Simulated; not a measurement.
# Neighbours in Cu, shell by shell

Copper (Cu), cubic, space group Fm3̄m (No. 225); a = 3.576 Å. This is the relaxed structure, by r²SCAN.

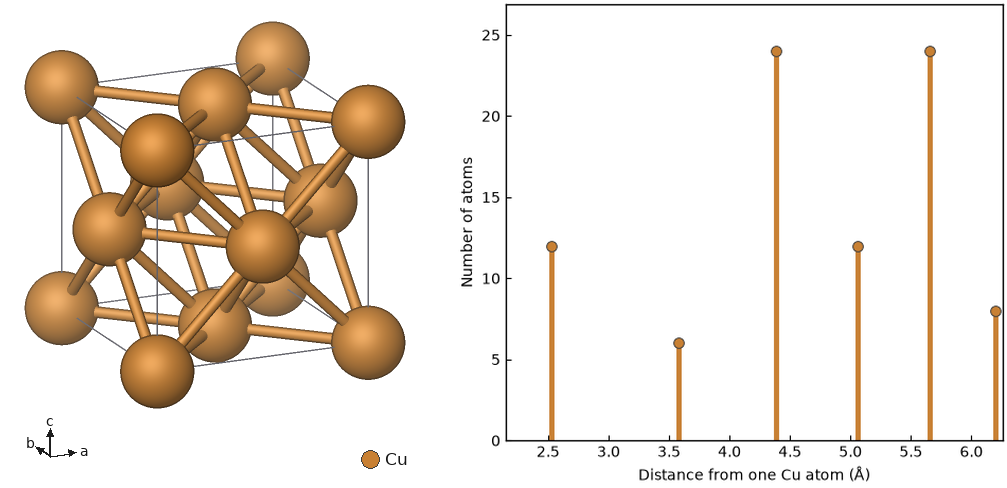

Counting outward from one Cu, the atoms come in shells: 12 Cu at 2.53 Å, 6 Cu at 3.58 Å, 24 Cu at 4.38 Å and 12 Cu at 5.06 Å. Twelve nearest neighbours, six at √2 and 24 at √3 times their distance mark a face-centred cubic lattice. These are the distances at which a pair distribution function of the crystal peaks.

| distance (Å) | element | atoms |
| --- | --- | --- |
| 2.529 | Cu | 12 |
| 3.576 | Cu | 6 |
| 4.380 | Cu | 24 |
| 5.058 | Cu | 12 |
| 5.655 | Cu | 24 |
| 6.194 | Cu | 8 |

Measured cost: 38 s on 4 threads of Arm Neoverse V2, shared host (cell relaxation, r2SCAN, Cu, 1 atom, k-mesh 36×36×36, cutoff 500 eV).
